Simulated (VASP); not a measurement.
# The band structure of TlBiSe₂

TlBiSe₂, trigonal, space group R3̄m (No. 166), with a = 4.282 Å and c = 22.755 Å. The plot shows bands computed with TB-mBJ in VASP (a plane-wave cutoff of 350 eV and 6 × 6 × 6 k-points). Dots are the computed points. Zero is the top of the valence band.

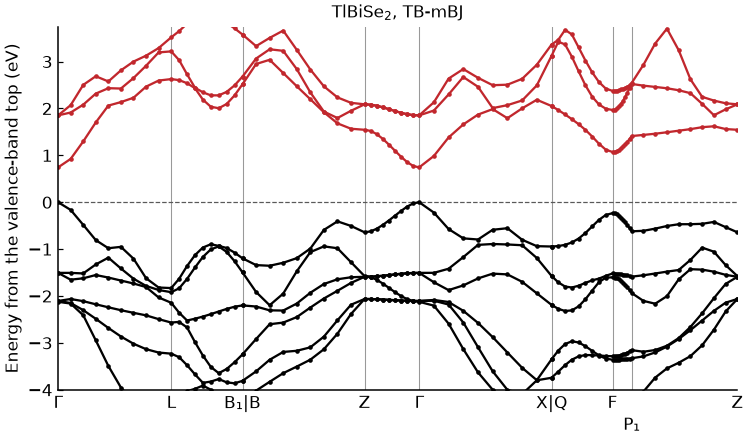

## Exercises

1. Where on the path does the valence band peak?
2. Where does the lowest empty state lie?
3. Is the gap on this path direct, and how large is it?

## Answers

1. At Γ.
2. At Γ.
3. Direct, 0.74 eV.

The run leaves out spin–orbit coupling, which for Bi and Tl splits and shifts bands noticeably.

The run (VASP, SCF and bands, TB-mBJ, TlBiSe2, 4 atoms, k-mesh 6×6×6, cutoff 350 eV) took 9.6 min on 4 MPI ranks of Intel Xeon Platinum 8488C (Sapphire Rapids), shared host.
